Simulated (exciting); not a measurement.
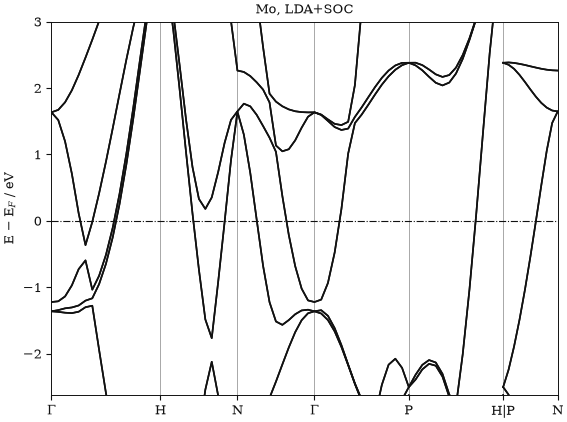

Band structure. Energies are counted from the Fermi level.

Q: Which Bravais lattice do the labels of the path belong to?

A: A body-centred cubic lattice: the path Γ–H–N–Γ–P–H|P–N runs through the special points of its Brillouin zone.

Calculation on bcc Mo, space group Im-3m, 1 atom in the primitive cell; cubic a = 3.168 Å.

Level of theory: LDA, all-electron LAPW+lo, shipped species files, valence relativity iora*, spin-orbit coupling, no magnetisation, 9×9×9 k mesh, Fermi-Dirac smearing of 0.05 eV; code exciting.

Q: Metal, semiconductor or insulator?

A: A metal: 6 spinor bands cross the Fermi level along this path (the two partners of a degenerate pair count as two).

Q: Which levels at P lie nearest to the Fermi level?

A: At P the nearest levels lie 2.50 eV below and 2.38 eV above the Fermi level.

Q: On which lines of the path do bands cross the Fermi level?

A: Bands cross the Fermi level on every line of the path.

The k mesh is thin for a metal, so its Fermi level is uncertain by some hundredths of an eV.

The LDA band structure with spin-orbit coupling behind this took 52 s on one thread of Arm Neoverse V2. The command was `OMP_NUM_THREADS=1 exciting_smp`. The host was shared with other jobs, which can slow a run.
